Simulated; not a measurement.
## MgSe: field-gradient calculation

MgSe (P6₃mc, 4 atoms in the cell), computed with DFT, PBEsol, PAW with the program's default frozen-core files, scalar-relativistic, no spin polarisation.

The structure derives from a Materials Project entry. It belongs to a series of runs on one base structure; here: equal xx and yy strain of -2 %, PAW files. Figures and captions count atoms from 1; the log counts them from 0 in places.

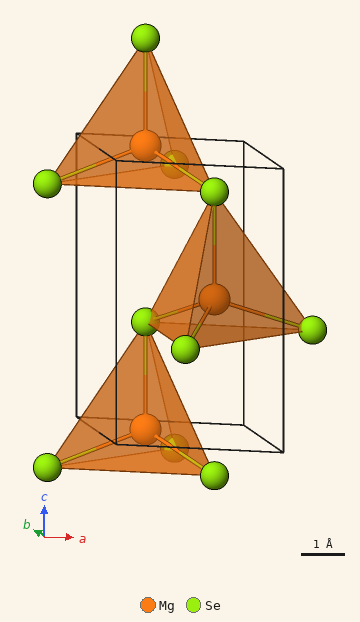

Fig. 1: The structure as given in the input (polyhedral view of the cell of the calculation, seen slightly off an axis; polyhedra are completed across the faces of the cell).

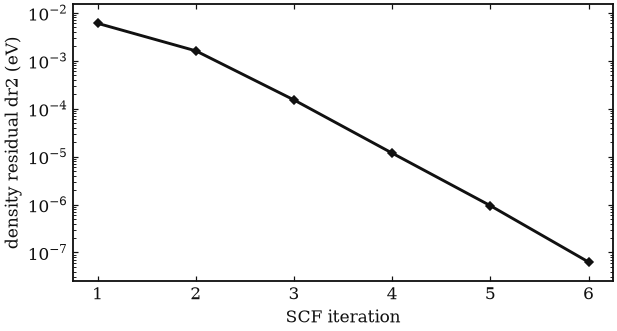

Fig. 2: Convergence of the self-consistent field: density residual dr2 against the SCF iteration. The residual falls at every step.

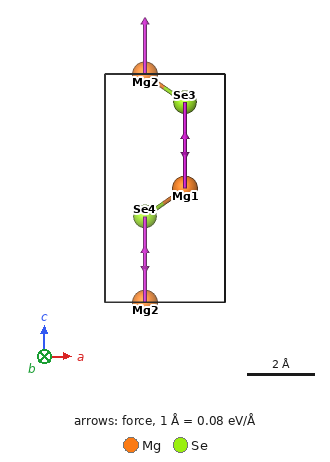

Fig. 3: Forces on the atoms as pink arrows (ball-and-stick view of the cell of the calculation, along the b axis; atoms are numbered from 1 in the order of the input). The largest act on Mg1, Mg2 (0.14 eV/Å); Se3, Se4 (0.14 eV/Å). The geometry is not a stationary point of this energy.

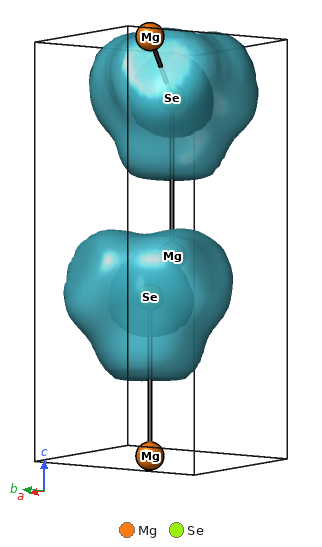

Fig. 4: Isosurface of the electron localisation function at 0.75 (cyan), seen at an oblique angle. Core shells and regions of very low density are left out. Sticks mark near contacts. The outline is the cell set on symmetry axes. Along the contacts the grid gives the following. Mg–Se (2.53 Å): the ELF is about 0.85 at the midpoint. Mg–Se (2.58 Å): the ELF is about 0.85 at the midpoint. In a PAW calculation such maps are meaningful between the atoms, not at the nuclei.

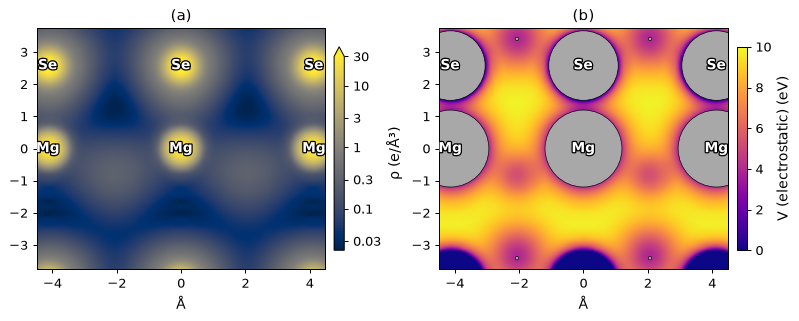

Fig. 5: (a) valence electron density; (b) electrostatic potential (local pseudopotential plus Hartree) felt by an electron on the (010) plane of the conventional cell. Grey discs, where drawn, cover atomic cores. Mg–Se (2.58 Å): ρ is about 0.35 e/Å³ halfway. Away from the nuclei the density in this plane falls to 0.02 e/Å³ at its lowest. Outside the cores the potential energy rises away from the atoms and is highest about 2.3 Å from the nearest atoms; outside the discs it spans about 9 eV, and its zero is arbitrary.

The input that produced these results follows, with the program's output.

**The input**
```yaml
crystal:
  lattice:
    - [4.1370378691, 0.0, 0.0]
    - [-2.0685189345, 3.582779891, 0.0]
    - [0.0, 0.0, 6.81671783]
  atoms:
    - { symbol: Mg, position: [0.6666666667, 0.3333333333, 0.49831224] }
    - { symbol: Mg, position: [0.3333333333, 0.6666666667, 0.99831224] }
    - { symbol: Se, position: [0.6666666667, 0.3333333333, 0.87668776] }
    - { symbol: Se, position: [0.3333333333, 0.6666666667, 0.37668776] }
kpoints:
  mp_grid: { grid: [7, 7, 4] }
scf:
  occupations: { method: fermi_dirac, width: 0.01 }
hamiltonian:
  xc: pbesol
  pseudopotentials: { kind: paw }
output:
  forces: true
  stress: true
  eigenvalues: true
  efg: { contact_densities: true }
  write_density: true
  write_potential: true
  elf: true
  volumetric_format: npy
```

Launch command:
```bash
dft run input.yaml --threads 1 --pin off --max-ram 6144MiB --backend cpu --events-out ev --progress --plain --runs-dir out
```

**Output**
```
Engine: dft, aarch64-unknown-linux-gnu
Pseudopotentials: kind: paw
Pseudopotential: Mg, paw, valence charge 10, recommended cutoff 420 eV (normal), Mg.paw
Pseudopotential: Se, paw, valence charge 16, recommended cutoff 420 eV (normal), Se.paw
Functional definition: PBEsol
  exchange = pbesol_x
  correlation = pbesol_c
Crystal: 4 atoms, lattice volume = 101.038 Å³
Basis set: ecut = 420 eV, 1967 PW (Γ), exchange–correlation on 60×60×96 points (8 copies of the dense FFT grid, shifted against one another)
Bands: 32, of which v1, the nominal top of the filled ones, is band 26 counted from 1 (25 counted from 0)
Symmetry: 12 space group operations
Space group: P63mc (ITA 186), of the structure as read, at distance tolerance 4.7e-5 Å
k-points: 24 of 196 (time reversal used)
Non-local potential: Mg, projectors of the file, l = 0: 3, l = 1: 2, l = 2: 1
Non-local potential: Se, projectors of the file, l = 0: 2, l = 1: 2, l = 2: 3, l = 3: 1
PAW form: soft (Blöchl's): semilocal exchange-correlation on the pseudo side does not see the compensation charge
PAW frozen core: Mg, regenerated for the run's functional, and the local potential with it (the file was generated under x = pbe(κ = 0.804, μ = 0.2195149727645171), c = pbe(β = 0.06672455060314922))
PAW frozen core: Se, regenerated for the run's functional, and the local potential with it (the file was generated under x = pbe(κ = 0.804, μ = 0.2195149727645171), c = pbe(β = 0.06672455060314922))
PAW one-centre angular grid: Mg, 110 points (default); XC on 64 Gauss nodes
PAW one-centre angular grid: Se, 590 points (default); XC on 64 Gauss nodes
Initial density: superposition of atomic densities (neutral atoms: chi_scale 0, normalization atom), corrected by the library's trained network
Initial wavefunctions: pseudopotential atomic-orbital guess
Functional: x = pbesol(κ = 0.804, μ = 0.12345679012345678), c = pbesol(β = 0.046)
SCF iter   1: F=—  HF=-14677.364947 eV  |F-HF|=—  |Δ(HF+E_count)|=         —  Δρ=2.09e-3  dr2=6.04e-3  ethr=1.77e-3  ⟨swp⟩=6.5  Hψ=3397  notcnv=0
preconditioner: auto → Resta (q_TF=auto, 2.442 Å⁻¹)  ε∞=3.1  [insulator: Δε(μ)=2.710 eV  Ē_g=10.105 eV  σ=0.010 eV  W_gap=1.00  n_scr=22 (ndim 8)  ℏωp=14.8 eV  f_vac=0.106  D(μ)=0.00/eV (n_scr^D=0)  ε∞_Penn≈3.1]
SCF iter   2: F=—  HF=-14677.362149 eV  |F-HF|=—  |Δ(HF+E_count)|=   2.80e-3  Δρ=1.12e-3  dr2=1.61e-3  ethr=1.16e-5  ⟨swp⟩=2.4  Hψ=1434  notcnv=0  defer=42
SCF iter   3: F=—  HF=-14677.362007 eV  |F-HF|=—  |Δ(HF+E_count)|=   1.42e-4  Δρ=3.40e-4  dr2=1.52e-4  ethr=3.09e-6  ⟨swp⟩=2.0  Hψ=1164  notcnv=0  defer=42
SCF iter   4: F=—  HF=-14677.362048 eV  |F-HF|=—  |Δ(HF+E_count)|=   4.10e-5  Δρ=9.65e-5  dr2=1.18e-5  ethr=2.92e-7  ⟨swp⟩=2.0  Hψ=918  notcnv=0  defer=42
SCF iter   5: F=—  HF=-14677.362042 eV  |F-HF|=—  |Δ(HF+E_count)|=   5.87e-6  Δρ=2.69e-5  dr2=9.45e-7  ethr=2.27e-8  ⟨swp⟩=2.4  Hψ=1286  notcnv=0  defer=42
SCF iter   6: F=-14677.362044 eV  HF=-14677.362044 eV  |F-HF|=5.17e-8  |Δ(HF+E_count)|=   1.64e-6  Δρ=6.96e-6  dr2=6.31e-8  ethr=1.92e-10  ⟨swp⟩=9.7  Hψ=5481  notcnv=0
SCF 1 converged in 6 iterations: F = -14677.362044 eV  dr2 = 6.31e-8
  greatest PAW one-centre occupation: 1.000 electrons in one spin orbital (limit 2), on the Mg atom at site 0 (counted from 0), in its partial waves of l = 0
SCF converged after 6 iterations
Free energy (F): -14677.362044 eV
Harris-Foulkes:  -14677.362044 eV  (|F-HF|=5.17e-8)
Internal energy: -14677.362044 eV  (E = F + TS)
E sigma→0 (E₀):  -14677.362044 eV
Fermi energy:    5.837665 eV
--- Per-component energies (eV) ---
  E_band       = -1528.647914
  E_kinetic    = 393.038906
  E_local      = -8734.153343  (includes V_loc(G=0)·N_el)
  E_nonlocal   = -995.315882
  E_hartree    = 3847.970174
  E_xc         = -266.257678
  E_vxc        = -273.547869  (∫ρ·V_xc dr)
  E_paw        = -4296.459532  (= ΣΔE_a)
  E_vpaw       = 385.396758  (= ΣTr[D̂ρ^β])
  E_aug_tail   = -0.001214  (compensation charges beyond the density's cutoff)
  E_ewald      = -4628.318101
  E_core_change = 2.134625  (= ΣΔE_core)
  E_smearing   = -0.000000  (= −TS)
  E_closure    = -0.000000  (closes the sum)
  Σ components = -14677.362044   (vs F -14677.362044, Δ=0.00e0)
--- Forces (eV/Å), atoms counted from 1 ---
  atom   1  Mg    -0.00000000     0.00000000     0.13839245
  atom   2  Mg     0.00000000    -0.00000000     0.13839245
  atom   3  Se    -0.00000000    -0.00000000    -0.13836438
  atom   4  Se     0.00000000     0.00000000    -0.13836438
  max |Σ_I F_I| component: 5.61e-5 eV/Å
--- Stress (GPa, compression-positive) ---
        2.479256       0.000000       0.000000
        0.000000       2.479256      -0.000000
       -0.000000       0.000000       0.527822
  P = ⅓ Tr σ = 1.8288 GPa (18.288 kbar)
--- PAW observables at the nuclei: V_zz in 10²¹ V/m², potentials from the cell's mean, atoms counted from 1 ---
  atom   1  Mg V_zz =    +0.272973   η = 0.0000   by run symmetry: allowed
            electrostatic potential = -1099.274360 V   contact ρ = 7763.847054 e/Å³
  atom   2  Mg V_zz =    +0.272973   η = 0.0000   by run symmetry: allowed
            electrostatic potential = -1099.274360 V   contact ρ = 7763.847054 e/Å³
  atom   3  Se V_zz =    +0.946328   η = 0.0000   by run symmetry: allowed
            electrostatic potential = -4707.406646 V   contact ρ = 262383.514672 e/Å³
  atom   4  Se V_zz =    +0.946328   η = 0.0000   by run symmetry: allowed
            electrostatic potential = -4707.406646 V   contact ρ = 262383.514672 e/Å³
--- Band table (eV; the first three rows and the last of 24) ---
  k-point 0: bands = ["-69.4492", "-69.4492", "-41.1287", "-41.1283", "-41.1275", "-41.1275", "-41.1274", "-41.1274", "-41.1225", "-41.1225", "-41.1225", "-41.1225", "-36.3958", "-36.3937", "-36.3918", "-36.3918", "-36.3914", "-36.3914", "-7.3186", "-6.7096", "1.0732", "4.0470", "4.0470", "4.4701", "4.4708", "4.4708", "7.1937", "8.5620", "11.4217", "11.4217", "11.7256", "12.4315"]
  k-point 1: bands = ["-69.4492", "-69.4492", "-41.1286", "-41.1284", "-41.1275", "-41.1275", "-41.1274", "-41.1274", "-41.1225", "-41.1225", "-41.1225", "-41.1225", "-36.3955", "-36.3940", "-36.3917", "-36.3917", "-36.3915", "-36.3915", "-7.2395", "-6.8107", "1.4240", "3.6409", "4.1051", "4.1051", "4.4046", "4.4046", "8.0004", "8.6898", "11.4080", "11.4116", "11.4116", "12.0858"]
  k-point 2: bands = ["-69.4492", "-69.4492", "-41.1285", "-41.1285", "-41.1275", "-41.1275", "-41.1275", "-41.1275", "-41.1225", "-41.1225", "-41.1225", "-41.1225", "-36.3948", "-36.3948", "-36.3916", "-36.3916", "-36.3916", "-36.3916", "-7.0359", "-7.0359", "2.3714", "2.3714", "4.2508", "4.2508", "4.2508", "4.2508", "8.7870", "8.7870", "11.4749", "11.4749", "11.6079", "11.6079"]
  k-point 23: bands = ["-69.4492", "-69.4492", "-41.1284", "-41.1284", "-41.1273", "-41.1273", "-41.1271", "-41.1271", "-41.1225", "-41.1225", "-41.1224", "-41.1224", "-36.3948", "-36.3948", "-36.3930", "-36.3930", "-36.3925", "-36.3925", "-6.5555", "-6.5555", "1.5096", "1.5096", "2.5679", "2.5679", "3.8606", "3.8606", "9.3578", "9.3578", "10.5584", "10.5584", "12.2946", "12.2946"]
```

**File rho_z.tsv**
```
# z_ang	rho[e/angstrom^3]
# format = dft-planar-average/11
# lattice	4.137037869	-0.000000000	0.000000000
# lattice	-2.068518935	3.582779891	0.000000000
# lattice	0.000000000	0.000000000	6.816717830
# sites	4
# site	12	2.068518935	1.194259964	3.396853931
# site	12	0.000000000	2.388519927	6.805212846
# site	34	2.068518935	1.194259964	5.976133085
# site	34	0.000000000	2.388519927	2.567774170
0.000000	1.030929e0
0.142015	8.464820e-1
0.284030	5.285496e-1
0.426045	2.574209e-1
0.568060	1.162074e-1
0.710075	6.889265e-2
0.852090	5.654072e-2
0.994105	5.538457e-2
1.136120	6.067498e-2
1.278135	7.179430e-2
1.420150	8.904220e-2
1.562165	1.139790e-1
1.704179	1.472069e-1
1.846194	1.953030e-1
1.988209	2.833936e-1
2.130224	4.588189e-1
2.272239	7.686108e-1
2.414254	1.150049e0
2.556269	1.363184e0
2.698284	1.231958e0
2.840299	9.204109e-1
2.982314	7.424260e-1
3.124329	8.111405e-1
3.266344	9.833830e-1
3.408359	1.030929e0
3.550374	8.464820e-1
3.692389	5.285496e-1
3.834404	2.574209e-1
3.976419	1.162074e-1
4.118434	6.889265e-2
4.260449	5.654072e-2
4.402464	5.538457e-2
4.544479	6.067498e-2
4.686494	7.179430e-2
4.828508	8.904220e-2
4.970523	1.139790e-1
5.112538	1.472069e-1
5.254553	1.953030e-1
5.396568	2.833936e-1
5.538583	4.588189e-1
5.680598	7.686108e-1
5.822613	1.150049e0
5.964628	1.363184e0
6.106643	1.231958e0
6.248658	9.204109e-1
6.390673	7.424260e-1
6.532688	8.111405e-1
6.674703	9.833830e-1
```

**Results in brief**

```json
{"quantity": "outcome", "value": "converged"}
{"quantity": "space group (tolerance 0.01 Å)", "value": "P6₃mc (186)"}
{"quantity": "electrons treated", "value": "52"}
{"quantity": "free energy", "value": "−14677.3620 eV"}
{"quantity": "Fermi energy", "value": "5.838 eV"}
{"quantity": "gap on the k-point mesh", "value": "2.72 eV"}
{"quantity": "pressure", "value": "1.83 GPa"}
{"quantity": "field gradient V_zz (10²¹ V/m²)", "value": "Mg 0.27, Mg 0.27, Se 0.95, Se 0.95"}
{"quantity": "largest force (length of the vector)", "value": "0.138 eV/Å"}
{"quantity": "hardware", "value": "1 thread of Arm Neoverse V2, 24 GiB of memory available, shared host"}
{"quantity": "wall time", "value": "8.1 s"}
{"quantity": "peak memory", "value": "0.37 GiB"}
```
